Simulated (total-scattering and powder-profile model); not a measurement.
# BaSi on a powder diffractometer, simulated

BaSi in the orthorhombic space group Cmcm; a = 5.028 Å, b = 11.929 Å and c = 4.131 Å. The scan is simulated, not measured: kinematic lines for Mo Kα₁ and Kα₂ radiation, an instrument's peak width, crystallites of 40 nm and a microstrain of 0.1 %, a background and counting noise; each point is the mean of three steps.

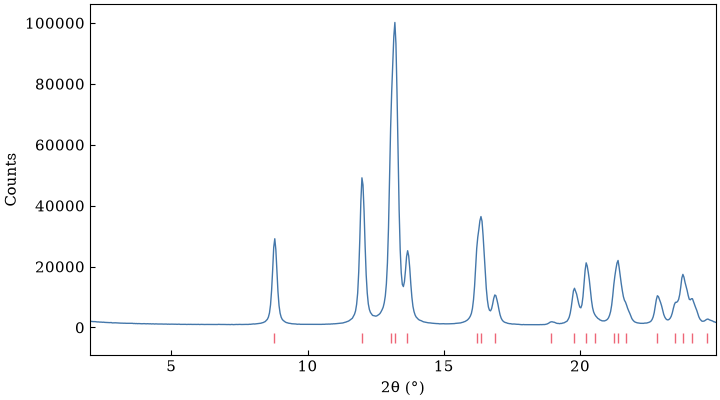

The ticks mark the lines that reach 0.4 % of the strongest. Of the 17 that reach 3 % of the strongest, 12 form maxima of their own and five merge with neighbours. The highest peak, at 13.21°, is made mainly by two lines that merge: (111) and (130). Kα₂ sets a second peak of half the height beside each line, 0.15° higher for (042) at 24.1°, where a line is 0.20° wide, so that the two merge.
